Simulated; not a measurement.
# BeTe (F-43m): phonons against volume, part 2 of 4

Wanted: mode Grüneisen parameters of BeTe and a free-energy fit over volumes.

Measurements to reproduce:
- bulk modulus 67 GPa near room temperature (given in “High-Throughput Prediction of Finite-Temperature Properties using the Quasi-Harmonic Approximation”, 2016, arXiv:1603.06924)

DFT PBE, scalar-relativistic, plane waves, PAW.

So far. Step 2 (A first coarse run): The start is under 4.3 GPa at this level and looks like an insulator or semiconductor on this mesh. Step 4 (Tight relaxation): The residual pressure is 0.0049 GPa, small enough for phonons.

The database entry behind the starting cell differs from later determinations by our own check (an axis about 1.5 % short against later determinations), so it need not match the best structure at ambient conditions.

In doubt: the program warns that the response may not be converged on this k-mesh (steps 5, 7), which bears on the force constants and all frequencies.

### Step 5. Phonons, V/V0 1

The same q-mesh and k-mesh are kept at every volume, so that much of their error can cancel in the differences.

The input, input.yaml:

```yaml
crystal:
  lattice:
    - [0.0, 2.8318743641, 2.8318743641]
    - [2.8318743641, 0.0, 2.8318743641]
    - [2.8318743641, 2.8318743641, 0.0]
  atoms:
    - { symbol: Be, position: [0.0, 0.0, 0.0] }
    - { symbol: Te, position: [0.25, 0.25, 0.25] }
kpoints:
  mp_grid: { grid: [8, 8, 8] }
hamiltonian:
  xc: pbe
scf:
  occupations: { method: fixed }
output:
  eigenvalues: true
phonons:
  method: dfpt
  dielectric: true
  rigid_motions: translations
  qmesh: [4, 4, 4]
  temperatures: { t_max: 1000, t_step: 50 }
  qpath:
    path:
      - [[0.0, 0.0, 0.0], [-0.5, -0.5, 0.0], [-0.375, -0.375, 0.25]]
      - [[-0.375, 0.0, 0.375], [0.0, 0.0, 0.0], [0.0, 0.0, 0.5], [-0.5, -0.25, 0.25], [-0.5, -0.5, 0.0]]
    npoints: 10
```

Command:

```sh
> dft run input.yaml --threads 2 --pin off --max-ram 5120MiB --backend cpu --events-out ev --progress --plain --runs-dir out
```

Numbers of over 12 decimals in the logs are rounded to 6 here.

The log of the run:

```text
Warning: phonons: the dynamical matrix that this run interpolates holds no multipole term above the dipole-dipole one, and a site of this crystal is no centre of inversion, so its interpolated transverse optical and acoustic branches and sound speeds can stay off near Gamma, and the density of states and the thermodynamics with them. What a run solves at a wave vector of phonons.qpoints, Gamma apart, where the deck admits one, is free of this, and under fd what a larger phonons.supercell samples
[...]
Crystal: 2 atoms, lattice volume = 45.421 Å³
Basis set: ecut = 420 eV, 893 PW (Γ), exchange–correlation on 54×54×54 points (8 copies of the dense FFT grid, shifted against one another)
Bands: 13, of which v1, the nominal top of the filled ones, is band 9 counted from 1 (8 counted from 0)
Symmetry: 24 space group operations
k-points: 95 of 512 (irreducible under 4 space group operations, time reversal used)
[...]
SCF iter   1: F=—  HF=-7073.444896 eV  |F-HF|=—  |Δ(HF+E_count)|=         —  Δρ=5.07e-4  dr2=1.45e-4  ethr=1.77e-3  ⟨swp⟩=5.5  Hψ=6766  notcnv=0  defer=142
[...]
SCF iter   9: F=-7073.444791 eV  HF=-7073.444791 eV  |F-HF|=4.37e-11  |Δ(HF+E_count)|=  1.05e-10  Δρ=2.45e-7  dr2=5.33e-11  ethr=1.00e-12  ⟨swp⟩=8.1  Hψ=6969  notcnv=0
SCF 1 converged in 9 iterations: F = -7073.444791 eV  dr2 = 5.33e-11
[...]
DFPT response loops at Γ: preconditioner auto → none (the input reference at scf.mixing.eps_inf says where Resta's filter doesn't serve); β = 0.50; Broyden in place of MSR1
── the response to a field inside a basis, on 8×8×8 k-points: an SCF that follows is theirs, and a resumed run solves both again ──
Bands: 10, of which v1, the nominal top of the filled ones, is band 9 counted from 1 (8 counted from 0)
k-points: 60 of 512 (irreducible under 6 space group operations, time reversal used)
[...]
Eigensolver: Dense (60 Hₖ)
SCF iter   1: F=—  HF=-7073.444541 eV  |F-HF|=—  |Δ(HF+E_count)|=         —  Δρ=9.18e-5  dr2=9.74e-7  ethr=1.00e-1
[...]
SCF iter   3: F=-7073.444543 eV  HF=-7073.444543 eV  |F-HF|=1.95e-8  |Δ(HF+E_count)|=   4.77e-7  Δρ=1.25e-5  dr2=3.42e-8  ethr=1.19e-9
SCF 1 converged in 3 iterations: F = -7073.444543 eV  dr2 = 3.42e-8
[...]
WARN: field response: ε∞ stands inside a basis, on 8×8×8 points; the force constants stand on the 8×8×8 k-mesh, whose period is 13.00 times the interband length at k = (0.0000, 0.0000, 0.0000), direct gap 3.642 eV, under 14: take them and everything formed from them as unconverged, and compare with a denser kpoints.mp_grid
NSCF: frozen V_eff on 29 k-points
[...]
DFPT response loops at q = (0, 0, -0.5) (fractional): preconditioner auto → Resta (q_TF=auto, 2.338 Å⁻¹)  ε∞=5.4 (no band partly filled); β = 1.00, the filter's whole step (`scf.mixing.beta` (0.50) is not read by the response loops at its default; to damp them type it under 1.00, their step now; it binds the ground state too); Broyden in place of MSR1
[...]
SCF converged after 9 iterations
Free energy (F): -7073.444791 eV
[...]
Internal energy: -7073.444791 eV  (E = F + TS)
E sigma→0 (E₀):  -7073.444791 eV
Fermi energy:    7.184913 eV
[...]
--- Band table (eV; the first three rows and the last of 95) ---
  k-point 0: bands = [... 5 lower, -5.0026, 7.1849, 7.1849, 7.1849, 10.8264, 10.8264, 10.8264, 10.8871]
  k-point 1: bands = [... 5 lower, -4.8588, 5.8947, 6.9577, 6.9577, 10.7058, 11.1620, 11.1620, 12.2044]
  k-point 2: bands = [... 5 lower, -4.4632, 3.9287, 6.5313, 6.5313, 10.4726, 11.6875, 11.6875, 14.1381]
  k-point 94: bands = [... 5 lower, -3.1981, 2.6812, 3.5876, 4.0662, 12.4815, 12.7217, 12.7773, 13.3206]
--- Phonons (Γ-DFPT): 2 representative perturbations + reference, on 95 of 512 k-points (Σ response iterations 7) ---
  k mesh reduced under 4 symmetry operations, with k and −k counted as one. Each operation leaves every solved perturbation unchanged. A smaller set is not considered because the run solves the response to a homogeneous field
  ASR residual: 1.271e-4 → 0.000e0 eV/Å²; symmetrization residual: 1.505e-6 eV/Å²
  ASR residual per site (eV/Å²): 3.46e-5 1.27e-4
  Γ frequencies (cm⁻¹): 0.00 0.00 0.00 453.94 453.94 453.94
  ε∞ (high-frequency dielectric tensor):
        7.414761     0.000000     0.000000
        0.000000     7.414761     0.000000
        0.000000     0.000000     7.414761
  ε⁰ (static dielectric tensor: ions relaxed, cell fixed):
        8.571797     0.000000     0.000000
        0.000000     8.571797     0.000000
        0.000000     0.000000     8.571797
  ε⁰ − ε∞ (ionic part):
        1.157036    -0.000000     0.000000
       -0.000000     1.157036     0.000000
        0.000000     0.000000     1.157036
  softest optical mode at Γ: 453.94 cm⁻¹; the repairs (sum rule, projections) moved no ω² at Γ by more than (1.15 cm⁻¹)²
  Born effective charges Z* (e; rows j = field, columns β = displacement):
    site 0:
         1.36108    0.00000   -0.00000
        -0.00000    1.36108   -0.00000
         0.00000   -0.00000    1.36108
    site 1:
        -1.36108   -0.00000    0.00000
         0.00000   -1.36108    0.00000
        -0.00000    0.00000   -1.36108
  Z* charge neutrality: 4.466e-4 e pre-enforcement
  solved inside a basis spanned on kpoints, on 8×8×8 k-points, its susceptibility summed on 12×12×12: ε∞ is read to err by 2.0e-2, Z* by 1.7e-2 e (field_mesh: kpoints solves on kpoints); Z* is corrected for what the basis lacks
  optical modes at Γ without the LO–TO term, one row a degenerate level:
      ω (cm⁻¹)  modes    IR ((D/Å)²/amu)
        453.94      3            15.2321
  optical modes at Γ + LO–TO along q̂ = [1.0000, 0.0000, 0.0000]:
      ω (cm⁻¹)  modes    IR ((D/Å)²/amu)
        453.94      2            10.1547
        488.07      1             5.0774
  optical modes at Γ + LO–TO along q̂ = [0.0000, 1.0000, 0.0000]:
      ω (cm⁻¹)  modes    IR ((D/Å)²/amu)
        453.94      2            10.1547
        488.07      1             5.0774
  optical modes at Γ + LO–TO along q̂ = [0.0000, 0.0000, 1.0000]:
      ω (cm⁻¹)  modes    IR ((D/Å)²/amu)
        453.94      2            10.1547
        488.07      1             5.0774
--- Phonons (arbitrary-q DFPT): 8 irreducible q on the 4×4×4 mesh ---
  q = [0.0000, 0.0000, 0.0000] (star 1, of the zone-centre solve; hermiticity 4.72e-7, symmetrization 3.54e-13): -0.00 -0.00 0.00 453.94 453.94 453.94
  q = [0.0000, 0.0000, 0.2500] (star 8, 2 solved perturbations on 288 of 512 k-point pairs; hermiticity 2.59e-7, symmetrization 1.31e-12): 55.10 55.10 112.14 443.47 443.47 490.45
[...]
q = [0.0000, 0.2500, 0.2500] (star 6, 4 solved perturbations in 528 linear systems a pass and spin channel, the states on 164 of 512 k-point pairs; hermiticity 3.69e-7, symmetrization 4.28e-13): 75.84 75.84 113.71 426.15 426.15 506.02
[...]
sum rule: each row above includes the acoustic sum rule's correction from the zone centre's row sums; it moved no ω² by more than (1.02 cm⁻¹)²
  mesh force constants: q→R imaginary residual 1.37e-18; ASR residual 1.271e-4 → 0.000e0 eV/Å²; symmetrization residual 3.553e-15 eV/Å²
  interpolated dispersion: 63 rows × 6 modes
  density of states and harmonic sums: on the 20×20×20 q-mesh, interpolated from the force constants of a 4×4×4 supercell (with the dipole–dipole term)
  largest difference from the sums on the solved wave vectors: F 1.18e-2 eV, S 1.58e-5 and C_V 4.00e-6 eV/K
  zero-point energy: 0.102862 eV/cell   skipped modes (ω ≤ 0): 3   left out of the sums: 6.25e-5 of the cell's modes: C_V's classical limit lies that fraction below 3 k_B per atom; for a crystal, a wire or a layer, F and S can be off by more, and a phonons.interpolated_qmesh denser along its periods is the remedy for the sampling
```

Elapsed: 3.1 min, on 2 threads of Arm Neoverse V1, shared host; peak memory 0.99 GiB; 6.1 min of CPU time.

Numbers from this step:

```
Γ frequencies                            : 0, 0, 0, 453.9, 453.9, 453.9 cm⁻¹ (negative: imaginary)
lowest frequency on the path             : 0 cm⁻¹
zero-point energy                        : 0.1029 eV/cell
point group                              : -43m
highest frequency                        : 527.7 cm⁻¹
Debye temperature from the second moment : 607 K
```

LO-TO term included. The phonon branches at the labelled points (cm⁻¹):

| point | branch 1 | branch 2 | branch 3 | branch 4 | branch 5 | branch 6 |
| --- | --- | --- | --- | --- | --- | --- |
| Γ | 0 | 0 | 0 | 454 | 454 | 488 |
| X | 98 | 98 | 156 | 411 | 411 | 528 |
| U | 95 | 125 | 144 | 416 | 418 | 490 |
| jump to K | 95 | 125 | 144 | 416 | 418 | 490 |
| Γ | 0 | 0 | 0 | 454 | 454 | 488 |
| L | 70 | 70 | 155 | 440 | 440 | 494 |
| W | 114 | 125 | 137 | 411 | 442 | 462 |
| X | 98 | 98 | 156 | 411 | 411 | 528 |

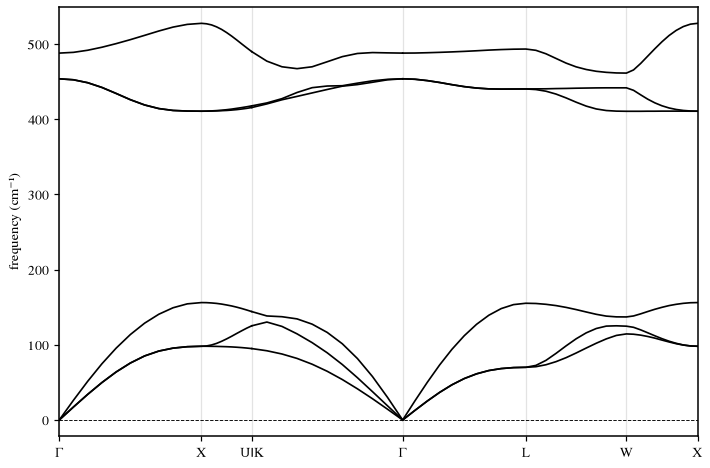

Phonon branches along the path.

The phonon density of states has structure finer than the step of the table below, so its rows give means over 25 cm⁻¹, whole bins alone (the curve runs from 2.5 to 528 cm⁻¹). Peaks (cm⁻¹: height): 97.5: 0.0485, 142.5: 0.0546, 412.5: 0.0541, 442.5: 0.0793, 487.5: 0.0383.

Tetrahedra on 20 20 20, mean over bins of 5 cm⁻¹. Phonon density of states against wavenumber; means over each step:

| wavenumber (cm⁻¹) | phonon density of states (1/cm⁻¹/cell) |
| --- | --- |
| 25 | 0.00126 |
| 50 | 0.00638 |
| 75 | 0.0277 |
| 100 | 0.0381 |
| 125 | 0.0226 |
| 150 | 0.0240 |
| 175 | 0 |
| 200 | 0 |
| 225 | 0 |
| 250 | 0 |
| 275 | 0 |
| 300 | 0 |
| 325 | 0 |
| 350 | 0 |
| 375 | 0 |
| 400 | 0.00541 |
| 425 | 0.0483 |
| 450 | 0.0265 |
| 475 | 0.0240 |
| 500 | 0.0140 |

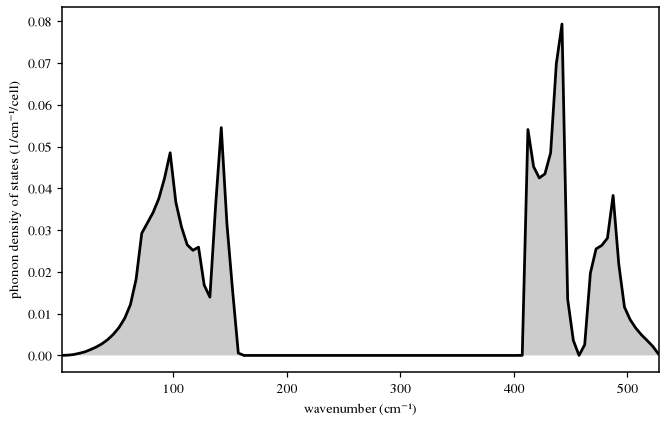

Phonon density of states, plotted against wavenumber.

Harmonic. Thermo, by row:

| T (K) | F_vib (meV/atom) | S (J/mol-atom/K) | C_V (J/mol-atom/K) |
| --- | --- | --- | --- |
| 0 | 51.43 | 0 | 0 |
| 50 | 50.94 | 3.203 | 6.299 |
| 100 | 47.68 | 9.25 | 11.13 |
| 150 | 41.51 | 14.45 | 14.66 |
| 200 | 32.8 | 19.07 | 17.46 |
| 250 | 21.83 | 23.19 | 19.44 |
| 300 | 8.85 | 26.86 | 20.79 |
| 350 | -5.94 | 30.14 | 21.73 |
| 400 | -22.33 | 33.09 | 22.39 |
| 450 | -40.18 | 35.76 | 22.88 |
| 500 | -59.35 | 38.19 | 23.24 |
| 550 | -79.73 | 40.41 | 23.52 |
| 600 | -101.2 | 42.47 | 23.73 |
| 650 | -123.7 | 44.38 | 23.9 |
| 700 | -147.2 | 46.16 | 24.04 |
| 750 | -171.5 | 47.82 | 24.15 |
| 800 | -196.7 | 49.38 | 24.25 |
| 850 | -222.7 | 50.85 | 24.32 |
| 900 | -249.4 | 52.24 | 24.39 |
| 950 | -276.8 | 53.56 | 24.44 |
| 1000 | -304.9 | 54.82 | 24.49 |

The modes has structure finer than the step of the table below, so its rows give means over 50 cm⁻¹, whole bins alone (the curve runs from -10 to 553 cm⁻¹). Peaks (cm⁻¹: height): Be 439.7: 0.0663, 485.7: 0.0301; Te 96.2: 0.0420, 142.3: 0.0432.

Phonopy on the run's constants, 17x17x17 mesh, Gaussian sigma 4.0 cm⁻¹. The modes by wavenumber; means over each step; values in 1/cm⁻¹/cell:

| wavenumber (cm⁻¹) | Be | Te |
| --- | --- | --- |
| 50 | 5.3e-4 | 0.00870 |
| 100 | 0.00146 | 0.0319 |
| 150 | 2.0e-4 | 0.0171 |
| 200 | 0 | 0 |
| 250 | 0 | 0 |
| 300 | 0 | 0 |
| 350 | 0 | 0 |
| 400 | 0.0137 | 6.7e-4 |
| 450 | 0.0293 | 0.00129 |
| 500 | 0.0147 | 2.4e-4 |

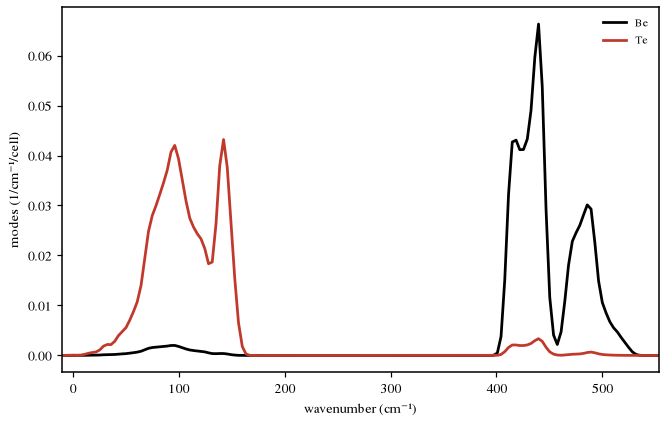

Modes, plotted against wavenumber.

Born charge (rows field, columns displacement) (e), principal values of the symmetric part by kind of site:

| atom | atoms with these values | low | middle | high | mean |
| --- | --- | --- | --- | --- | --- |
| Be1 | 1 | 1.36 | 1.36 | 1.36 | 1.36 |
| Te2 | 1 | -1.36 | -1.36 | -1.36 | -1.36 |

In full for Te2:

```
-1.36  0.00  0.00
 0.00 -1.36  0.00
 0.00  0.00 -1.36
```

ε∞:

```
7.41 0.00 0.00
0.00 7.41 0.00
0.00 0.00 7.41
```

No LO-TO term. Modes at Γ, with each element's share of the kinetic energy:

| mode | frequency (cm⁻¹) | symmetry | Be % | Te % |
| --- | --- | --- | --- | --- |
| 1 | 0.0 | T2 | 7 | 93 |
| 2 | 0.0 | T2 | 7 | 93 |
| 3 | 0.0 | T2 | 7 | 93 |
| 4 | 453.9 | T2 | 93 | 7 |
| 5 | 453.9 | T2 | 93 | 7 |
| 6 | 453.9 | T2 | 93 | 7 |

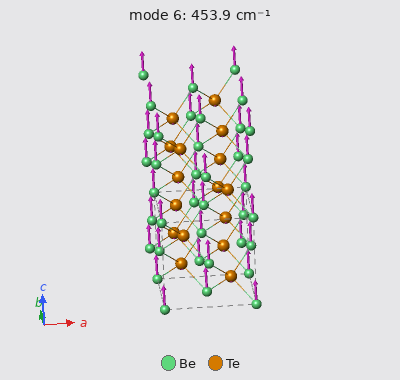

Displacement patterns of mode 6 at Γ; arrows are exaggerated. Bonds to atoms that aren't drawn are left out. 1×2×2 conventional cells are drawn. Some periodic images of atoms are drawn too.

No mode is imaginary beyond numerical noise at the solved wavevectors.

### Step 6. A cell at another volume, V/V0 1.015

Symmetry fixes every atom, so a single point at the scaled cell gives the energy and pressure of this member.

The cell differs from the one that the last finished run ended in (a 4.005 → 4.025 Å, b 4.005 → 4.025 Å, c 4.005 → 4.025 Å).

input.yaml, the sections that differ from step 5:

```yaml
crystal:
  lattice:
    - [0.0, 2.8459635232, 2.8459635232]
    - [2.8459635232, 0.0, 2.8459635232]
    - [2.8459635232, 2.8459635232, 0.0]
  atoms:
    - { symbol: Be, position: [0.0, 0.0, 0.0] }
    - { symbol: Te, position: [0.25, 0.25, 0.25] }
output:
  forces: true
  stress: true
  eigenvalues: true
# kpoints, hamiltonian, scf: as in step 5
# phonons: removed
```

The log of the run:

```text
[...]
Crystal: 2 atoms, lattice volume = 46.102 Å³
Basis set: ecut = 420 eV, 893 PW (Γ), exchange–correlation on 54×54×54 points (8 copies of the dense FFT grid, shifted against one another)
Bands: 13, of which v1, the nominal top of the filled ones, is band 9 counted from 1 (8 counted from 0)
Symmetry: 24 space group operations
[...]
k-points: 29 of 512 (time reversal used)
[...]
SCF iter   1: F=—  HF=-7073.443112 eV  |F-HF|=—  |Δ(HF+E_count)|=         —  Δρ=5.25e-4  dr2=1.69e-4  ethr=1.77e-3  ⟨swp⟩=5.4  Hψ=2065  notcnv=0  defer=41
[...]
SCF iter   7: F=-7073.443047 eV  HF=-7073.443047 eV  |F-HF|=1.64e-8  |Δ(HF+E_count)|=   8.66e-8  Δρ=4.60e-6  dr2=1.90e-8  ethr=5.56e-10  ⟨swp⟩=8.7  Hψ=1837  notcnv=0
SCF 1 converged in 7 iterations: F = -7073.443047 eV  dr2 = 1.90e-8
[...]
SCF converged after 7 iterations
Free energy (F): -7073.443047 eV
[...]
Internal energy: -7073.443047 eV  (E = F + TS)
E sigma→0 (E₀):  -7073.443047 eV
Fermi energy:    6.989383 eV
[...]
--- Stress (GPa, compression-positive) ---
       -0.810898      -0.000000      -0.000000
       -0.000000      -0.810898       0.000000
       -0.000000       0.000000      -0.810898
  P = ⅓ Tr σ = -0.8109 GPa (-8.109 kbar)
--- Band table (eV; the first three rows and the last of 29) ---
  k-point 0: bands = [... 5 lower, -5.1033, 6.9894, 6.9894, 6.9894, 10.5851, 10.6415, 10.6415, 10.6415]
  k-point 1: bands = [... 5 lower, -4.9627, 5.7172, 6.7684, 6.7684, 10.4787, 10.9699, 10.9699, 11.9293]
  k-point 2: bands = [... 5 lower, -4.5766, 3.7825, 6.3515, 6.3515, 10.2417, 11.4886, 11.4886, 13.8631]
  k-point 28: bands = [... 5 lower, -3.3509, 2.5488, 3.4686, 3.9396, 12.2774, 12.4935, 12.5916, 13.0626]
```

Elapsed: 1.1 s, on 2 threads; peak memory 0.29 GiB.

This step gave:

```yaml
pressure: -0.8109 GPa
gap_on_the_k_mesh: 2.063 eV
volume_per_atom: 23.05 Å³
```

At this level the gap is 2.06 eV on the k-mesh of the self-consistent run, which can miss the band edges.

### Step 7. Lattice dynamics at this volume, V/V0 1.015

The same q-mesh and k-mesh are kept at every volume, so that much of their error can cancel in the differences.

input.yaml, the sections that differ from step 6:

```yaml
output:
  eigenvalues: true
phonons:
  method: dfpt
  dielectric: true
  rigid_motions: translations
  qmesh: [4, 4, 4]
  temperatures: { t_max: 1000, t_step: 50 }
  qpath:
    path:
      - [[0.0, 0.0, 0.0], [-0.5, -0.5, 0.0], [-0.375, -0.375, 0.25]]
      - [[-0.375, 0.0, 0.375], [0.0, 0.0, 0.0], [0.0, 0.0, 0.5], [-0.5, -0.25, 0.25], [-0.5, -0.5, 0.0]]
    npoints: 10
# crystal, kpoints, hamiltonian, scf: as in step 6
```

The log of the run:

```text
[...]
Crystal: 2 atoms, lattice volume = 46.102 Å³
Basis set: ecut = 420 eV, 893 PW (Γ), exchange–correlation on 54×54×54 points (8 copies of the dense FFT grid, shifted against one another)
Bands: 13, of which v1, the nominal top of the filled ones, is band 9 counted from 1 (8 counted from 0)
Symmetry: 24 space group operations
k-points: 95 of 512 (irreducible under 4 space group operations, time reversal used)
[...]
optical modes at Γ + LO–TO along q̂ = [0.0000, 1.0000, 0.0000]:
      ω (cm⁻¹)  modes    IR ((D/Å)²/amu)
        444.61      2            10.6209
        480.55      1             5.3105
  optical modes at Γ + LO–TO along q̂ = [0.0000, 0.0000, 1.0000]:
      ω (cm⁻¹)  modes    IR ((D/Å)²/amu)
        444.61      2            10.6209
        480.55      1             5.3105
--- Phonons (arbitrary-q DFPT): 8 irreducible q on the 4×4×4 mesh ---
[...]
interpolated dispersion: 63 rows × 6 modes
[...]
[key lines of the parts left out:]
SCF converged after 8 iterations
Free energy (F): -7073.443047 eV
Fermi energy:    6.989417 eV
```

It took 3 min on 2 threads; peak memory 1 GiB; 6 min of CPU time.

LO-TO term included. Phonon branches along the path, in cm⁻¹:

| point | branch 1 | branch 2 | branch 3 | branch 4 | branch 5 | branch 6 |
| --- | --- | --- | --- | --- | --- | --- |
| Γ | 0 | 0 | 0 | 445 | 445 | 480 |
| X | 98 | 98 | 154 | 400 | 400 | 520 |
| U | 95 | 124 | 142 | 404 | 407 | 482 |
| jump to K | 95 | 124 | 142 | 404 | 407 | 482 |
| Γ | 0 | 0 | 0 | 445 | 445 | 480 |
| L | 70 | 70 | 153 | 430 | 430 | 485 |
| W | 114 | 124 | 135 | 400 | 431 | 453 |
| X | 98 | 98 | 154 | 400 | 400 | 520 |

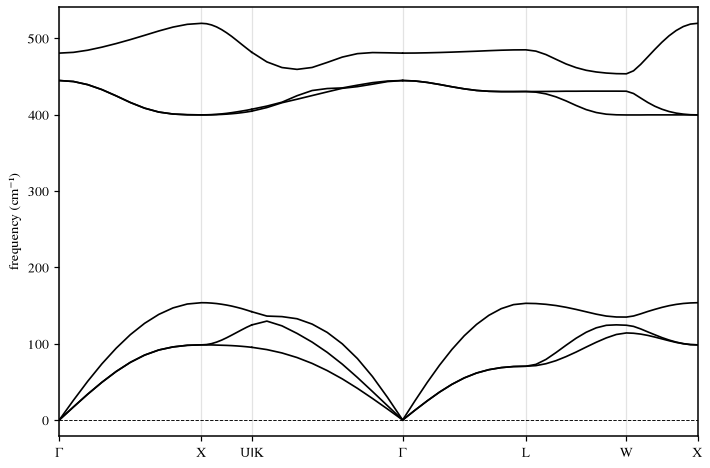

Phonon branches along the path.

No mode is imaginary beyond numerical noise at the solved wavevectors. The highest zone-centre mode (no LO–TO term) moved by -2.1 % for a volume change of +1.5 %.

### Step 8. A cell at another volume, V/V0 0.985

Symmetry fixes every atom, so a single point at the scaled cell gives the energy and pressure of this member.

The cell differs from the one that the last finished run ended in (a 4.025 → 3.985 Å, b 4.025 → 3.985 Å, c 4.025 → 3.985 Å).

input.yaml, the sections that differ from step 7:

```yaml
crystal:
  lattice:
    - [0.0, 2.8176435995, 2.8176435995]
    - [2.8176435995, 0.0, 2.8176435995]
    - [2.8176435995, 2.8176435995, 0.0]
  atoms:
    - { symbol: Be, position: [0.0, 0.0, 0.0] }
    - { symbol: Te, position: [0.25, 0.25, 0.25] }
output:
  forces: true
  stress: true
  eigenvalues: true
# kpoints, hamiltonian, scf: as in step 7
# phonons: removed
```

The log of the run:

```text
[...]
Crystal: 2 atoms, lattice volume = 44.739 Å³
Basis set: ecut = 420 eV, 893 PW (Γ), exchange–correlation on 54×54×54 points (8 copies of the dense FFT grid, shifted against one another)
Bands: 13, of which v1, the nominal top of the filled ones, is band 9 counted from 1 (8 counted from 0)
Symmetry: 24 space group operations
[...]
k-points: 29 of 512 (time reversal used)
[...]
--- Band table (eV; the first three rows and the last of 29) ---
  k-point 0: bands = [... 5 lower, -4.8994, 7.3865, 7.3865, 7.3865, 11.0166, 11.0166, 11.0166, 11.1984]
  k-point 1: bands = [... 5 lower, -4.7524, 6.0774, 7.1529, 7.1529, 10.9367, 11.3597, 11.3597, 12.4908]
  k-point 2: bands = [... 5 lower, -4.3469, 4.0793, 6.7165, 6.7165, 10.7098, 11.8920, 11.8920, 14.4198]
  k-point 28: bands = [... 5 lower, -3.0411, 2.8178, 3.7101, 4.1964, 12.6915, 12.9563, 12.9682, 13.5852]
[key lines of the parts left out:]
SCF converged after 7 iterations
Free energy (F): -7073.442920 eV
Fermi energy:    7.386472 eV
P = ⅓ Tr σ = 0.8852 GPa (8.852 kbar)
```

The job ended after 1 s (2 threads; peak memory 0.29 GiB).

The run ends at a pressure of 0.89 GPa.

(Continued in part 3 of 4.)

[Logs are printed without paths, hosts, clocks, repeated set-up lines and the standing remarks that a program may print on its own settings, such as how far it seeks lower states.]

[Hosts, paths, dates, database ids (printed as entryN), source tags and the programs' standing remarks are cut or masked in the printed files.]

[A step with changed settings may run another functional than the one named; its input shows which.]

[Pressures of single members of a volume series are the stress at the run's cutoff; with an incomplete basis they can lie off −dE/dV of the same runs, and they are not shown converged.]
